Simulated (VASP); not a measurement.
# The band structure of GaAs, by element

GaAs in the hexagonal space group P6₃mc, with a = 3.994 Å and c = 6.586 Å. Computed with LDA in VASP (a plane-wave cutoff of 430 eV and 6 × 6 × 4 k-points). The size of the dots shows how much of each state lies on each element, as shares of the weight projected on atoms.

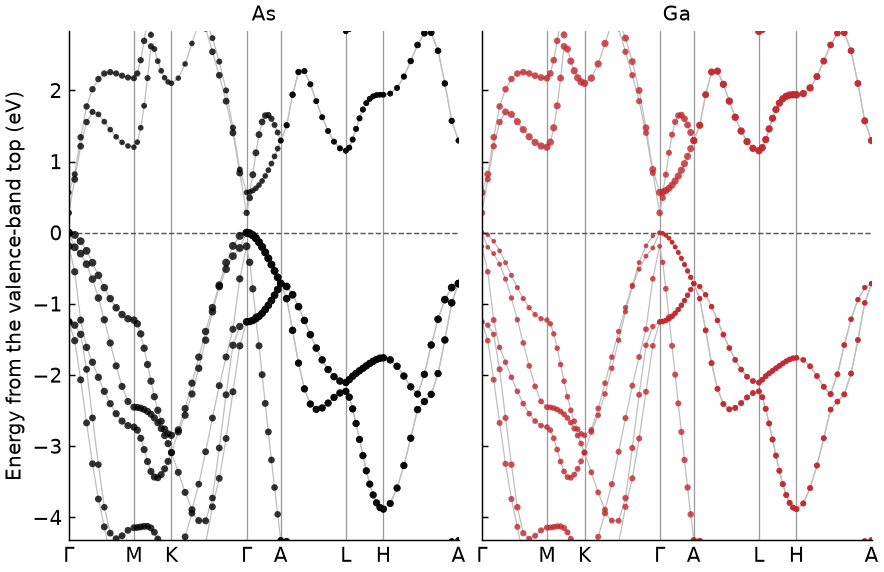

At the valence-band top, at Γ, 76 % of the weight lies on As and 24 % on Ga. At the conduction-band bottom, at Γ, 52 % of the weight lies on Ga and 48 % on As. Both band edges lie at Γ on this path. The smallest gap on the path, 0.28 eV, is a vertical one to within 0.01 eV. LDA as a rule gives too small a gap, so the measured one is probably larger. Spin–orbit coupling isn't included.

Run time: 32 s on 8 MPI ranks of Intel Xeon Platinum 8375C at 2.90GHz (Ice Lake), shared host (VASP, SCF and bands, LDA, GaAs, 4 atoms, k-mesh 6×6×4, cutoff 430 eV).
